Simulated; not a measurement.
Single-point calculation of MoTe2

- system: MoTe2 (P-6m2, 3 atoms in the cell)
- method: DFT PBE, scalar-relativistic, plane waves, PAW; levels and slopes on a dense k mesh at the converged density, no spin polarisation

The structure derives from a Materials Project entry. Figures and captions count atoms from 1; the log counts them from 0 in places.

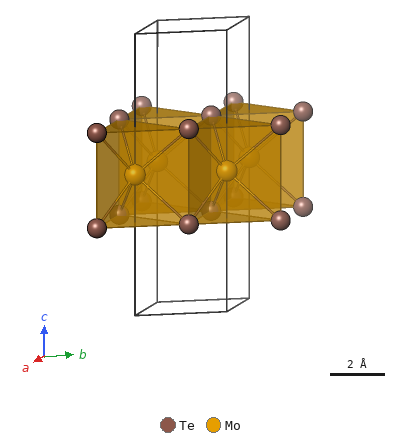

The structure as given in the input (polyhedral view of the cell of the calculation, with the vacuum cut short, seen slightly off an axis; polyhedra are completed across the faces of the cell).

The input
```yaml
crystal:
  lattice:
    - [3.56023281, 0.0, 0.0]
    - [-1.78011641, 3.08325206, 0.0]
    - [0.0, 0.0, 17.52405782]
  atoms:
    - { symbol: Te, position: [0.33333333, 0.66666667, 0.89785545] }
    - { symbol: Te, position: [0.33333333, 0.66666667, 0.10214455] }
    - { symbol: Mo, position: [0.0, 0.0, 0.0] }
basis:
  ecutwfc: 420
kpoints:
  mp_grid: { grid: [12, 12, 4] }
hamiltonian:
  xc: pbe
scf:
  occupations: { method: gaussian, width: 0.05 }
output:
  forces: true
  eigenvalues: true
  eigenstates:
    nscf_kmesh: { grid: [42, 42, 8] }
    top_band: c6
    de_dk: true
    localisation: true
  stress: true
checkpoint:
  write: ck
  compress: false
  write_wavefunctions: false
  write_every: 100000
```

Machine: 1 thread of Arm Neoverse N1, 54 GiB of memory available, shared host.

Launched with:
```bash
dft run input.yaml --threads 1 --pin off --max-ram 3072MiB --backend cpu --events-out ev --progress --plain --runs-dir out
```

Output
```
Engine: dft, aarch64-unknown-linux-gnu
Pseudopotentials: kind: paw
Pseudopotential: Te, paw, valence charge 16, recommended cutoff 420 eV (normal), Te.paw
Pseudopotential: Mo, paw, valence charge 14, recommended cutoff 420 eV (normal), Mo.paw
Functional definition: PBE
  parameter kappa = 0.804
  parameter beta = 0.06672455060314922
  exchange = pbe_x(kappa = kappa, mu = beta*pi^2/3)
  correlation = pbe_c(beta = beta)
Crystal: 3 atoms, lattice volume = 192.363 Å³
Basis set: ecut = 420 eV, 3701 PW (Γ), exchange–correlation on 48×48×240 points (8 copies of the dense FFT grid, shifted against one another)
Bands: 28, of which v1, the nominal top of the filled ones, is band 23 counted from 1 (22 counted from 0)
Symmetry: 12 space group operations
Space group: P-6m2 (ITA 187), of the structure as read, at distance tolerance 5.8e-5 Å
k-points: 57 of 576 (time reversal used)
Non-local potential: Te, projectors of the file, l = 0: 2, l = 1: 2, l = 2: 2, l = 3: 2
Non-local potential: Mo, projectors of the file, l = 0: 3, l = 1: 2, l = 2: 2, l = 3: 1
PAW form: soft (Blöchl's): semilocal exchange-correlation on the pseudo side does not see the compensation charge
PAW one-centre angular grid: Te, 590 points (default); XC on 64 Gauss nodes
PAW one-centre angular grid: Mo, 590 points (default); XC on 64 Gauss nodes
Initial density: superposition of atomic densities (neutral atoms: chi_scale 0, normalization atom), corrected by the library's trained network
Initial wavefunctions: pseudopotential atomic-orbital guess
Functional: x = pbe(κ = 0.804, μ = 0.2195149727645171), c = pbe(β = 0.06672455060314922)
SCF iter   1: F=—  HF=-18916.718473 eV  |F-HF|=—  |Δ(HF+E_count)|=         —  Δρ=2.99e-3  dr2=6.20e-3  ethr=1.77e-3  ⟨swp⟩=9.4  Hψ=8004  notcnv=0
preconditioner: auto → Resta (q_TF=auto, 2.149 Å⁻¹)  ε∞=3.5  [insulator: Δε(μ)=1.060 eV  Ē_g=7.189 eV  σ=0.050 eV  W_gap=1.00  n_scr=28 (ndim 8)  ℏωp=11.4 eV  f_vac=0.584  D(μ)=0.00/eV (n_scr^D=0)  ε∞_Penn≈3.5  vacuum switching on, ρ_ref=3.7e-3 e/Å³]
SCF iter   2: F=—  HF=-18916.723302 eV  |F-HF|=—  |Δ(HF+E_count)|=   4.83e-3  Δρ=1.64e-3  dr2=1.98e-3  ethr=1.35e-5  ⟨swp⟩=3.1  Hψ=3771  notcnv=0  defer=54
SCF iter   3: F=—  HF=-18916.726164 eV  |F-HF|=—  |Δ(HF+E_count)|=   2.86e-3  Δρ=9.74e-4  dr2=4.76e-3  ethr=4.31e-6  ⟨swp⟩=2.0  Hψ=2181  notcnv=0  defer=54  recentre
SCF iter   4: F=—  HF=-18916.725783 eV  |F-HF|=—  |Δ(HF+E_count)|=   3.81e-4  Δρ=1.43e-4  dr2=6.00e-5  ethr=4.31e-6  ⟨swp⟩=2.0  Hψ=1923  notcnv=0  defer=54
SCF iter   5: F=—  HF=-18916.725821 eV  |F-HF|=—  |Δ(HF+E_count)|=   3.75e-5  Δρ=4.88e-5  dr2=4.83e-6  ethr=1.30e-7  ⟨swp⟩=2.0  Hψ=1955  notcnv=0  defer=54
SCF iter   6: F=—  HF=-18916.725823 eV  |F-HF|=—  |Δ(HF+E_count)|=   2.31e-6  Δρ=9.28e-6  dr2=2.94e-7  ethr=1.05e-8  ⟨swp⟩=2.0  Hψ=2046  notcnv=0  defer=54
SCF iter   7: F=—  HF=-18916.725850 eV  |F-HF|=—  |Δ(HF+E_count)|=   2.74e-5  Δρ=2.29e-6  dr2=1.30e-8  ethr=6.40e-10  ⟨swp⟩=2.1  Hψ=2167  notcnv=0  defer=54
SCF iter   8: F=—  HF=-18916.725850 eV  |F-HF|=—  |Δ(HF+E_count)|=   1.35e-8  Δρ=6.32e-7  dr2=1.01e-9  ethr=2.83e-11  ⟨swp⟩=2.8  Hψ=3101  notcnv=0  defer=54
SCF iter   9: F=—  HF=-18916.725850 eV  |F-HF|=—  |Δ(HF+E_count)|=   1.19e-9  Δρ=1.64e-7  dr2=6.39e-11  ethr=2.20e-12  ⟨swp⟩=2.0  Hψ=2793  notcnv=0  defer=54
SCF iter  10: F=-18916.725850 eV  HF=-18916.725850 eV  |F-HF|=5.82e-11  |Δ(HF+E_count)|=  7.28e-12  Δρ=2.55e-8  dr2=1.49e-12  ethr=1.00e-12  ⟨swp⟩=13.6  Hψ=8900  notcnv=0
SCF 1 converged in 10 iterations: F = -18916.725850 eV  dr2 = 1.49e-12
  greatest PAW one-centre occupation: 0.998 electrons in one spin orbital (limit 2), on the Mo atom at site 2 (counted from 0), in its partial waves of l = 0
```

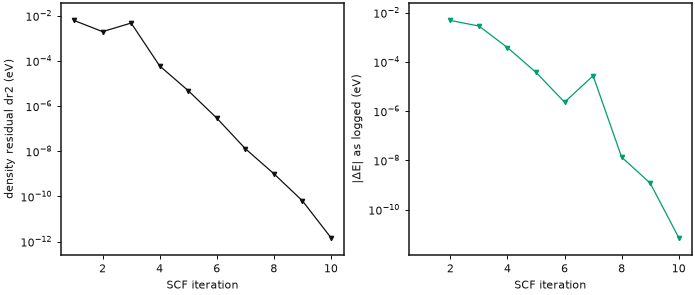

Convergence of the self-consistent field: density residual dr2 and size of the energy change against the SCF iteration. The residual comes down, with one marked jump up, by a factor of about 2.5, at step 3.

```
NSCF: frozen V_eff on 845 k-points
SCF converged after 10 iterations
Free energy (F): -18916.725850 eV
Harris-Foulkes:  -18916.725850 eV  (|F-HF|=5.82e-11)
Internal energy: -18916.725850 eV  (E = F + TS)
E sigma→0 (E₀):  -18916.725850 eV
Fermi energy:    2.320004 eV
--- Per-component energies (eV) ---
  E_band       = -1053.227487
  E_kinetic    = 803.271745
  E_local      = -27258.037026  (includes V_loc(G=0)·N_el)
  E_nonlocal   = -476.350579
  E_hartree    = 13610.284224
  E_xc         = -432.158823
  E_vxc        = -437.432527  (∫ρ·V_xc dr)
  E_paw        = -12526.974040  (= ΣΔE_a)
  E_vpaw       = -905.247270  (= ΣTr[D̂ρ^β])
  E_aug_tail   = -0.000315  (compensation charges beyond the density's cutoff)
  E_ewald      = 7363.238964
  E_smearing   = -0.000000  (= −TS)
  E_closure    = -0.000000  (closes the sum)
  Σ components = -18916.725850   (vs F -18916.725850, Δ=0.00e0)
--- Forces (eV/Å), atoms counted from 1 ---
  atom   1  Te    -0.00000000     0.00000000    -0.21711878
  atom   2  Te    -0.00000000     0.00000000     0.21711878
  atom   3  Mo     0.00000000    -0.00000000     0.00000000
  max |Σ_I F_I| component: 1.85e-17 eV/Å
--- Stress (GPa, compression-positive) ---
        0.152128       0.000000       0.000000
        0.000000       0.152128       0.000000
        0.000000       0.000000       0.647308
  P = ⅓ Tr σ = 0.3172 GPa (3.172 kbar)
--- Band table (eV; the first three rows and the last of 57) ---
  k-point 0: bands = ["-58.8738", "-34.6972", "-34.6972", "-34.6857", "-34.6857", "-34.6274", "-34.6274", "-34.6160", "-34.6160", "-34.6023", "-34.5926", "-33.0150", "-32.8972", "-32.8972", "-10.7435", "-9.7690", "-3.1197", "0.1027", "0.1027", "0.1669", "0.8911", "0.8911", "1.4050", "4.8491", "4.8491", "5.1400", "5.1400", "5.9626"]
  k-point 1: bands = ["-58.8738", "-34.6972", "-34.6972", "-34.6857", "-34.6857", "-34.6274", "-34.6274", "-34.6160", "-34.6160", "-34.6022", "-34.5926", "-33.0150", "-32.8972", "-32.8972", "-10.7435", "-9.7690", "-3.1197", "0.1027", "0.1027", "0.1669", "0.8911", "0.8911", "1.4050", "4.8491", "4.8491", "5.1400", "5.1400", "6.0059"]
  k-point 2: bands = ["-58.8738", "-34.6972", "-34.6972", "-34.6857", "-34.6857", "-34.6274", "-34.6274", "-34.6160", "-34.6160", "-34.6023", "-34.5926", "-33.0150", "-32.8972", "-32.8972", "-10.7435", "-9.7690", "-3.1197", "0.1027", "0.1027", "0.1669", "0.8911", "0.8911", "1.4050", "4.8491", "4.8491", "5.1400", "5.1400", "6.0920"]
  k-point 56: bands = ["-58.8651", "-34.7001", "-34.6801", "-34.6752", "-34.6748", "-34.6466", "-34.6345", "-34.6212", "-34.6210", "-34.5962", "-34.5815", "-33.0022", "-32.9599", "-32.9435", "-8.5458", "-8.2902", "-2.6519", "-2.5042", "-1.9521", "-1.1265", "-1.0746", "0.1201", "1.7952", "2.8448", "3.7489", "4.3166", "5.8458", "6.8882"]
--- Fermi surface from the table of eigenstates not read: on its mesh, or on one of the eight of every second point, the electrons fill whole bands (an insulator's do; a metal wants a denser output.eigenstates.nscf_kmesh) ---
```

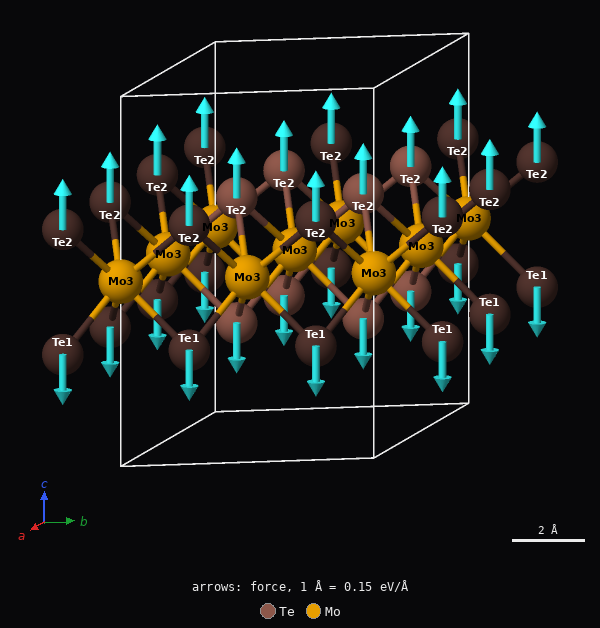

Forces on the atoms as teal arrows (ball-and-stick view of the 2 × 2 repeat of the cell, with the vacuum cut short, seen slightly off an axis; neighbours outside the cell are drawn fainter; atoms are numbered from 1 in the order of the input). The largest act on Te1, Te2 (0.22 eV/Å). The geometry is not a stationary point of this energy.

Key numbers

- outcome: converged
- space group (tolerance 0.01 Å): P-6m2 (187)
- electrons treated: 46
- free energy: −18916.7259 eV
- Fermi energy: 2.320 eV
- gap on the k-point mesh: 1.05 eV
- pressure: 0.32 GPa
- largest force (length of the vector): 0.217 eV/Å
- wall time: 14 min
- peak memory: 2.2 GiB
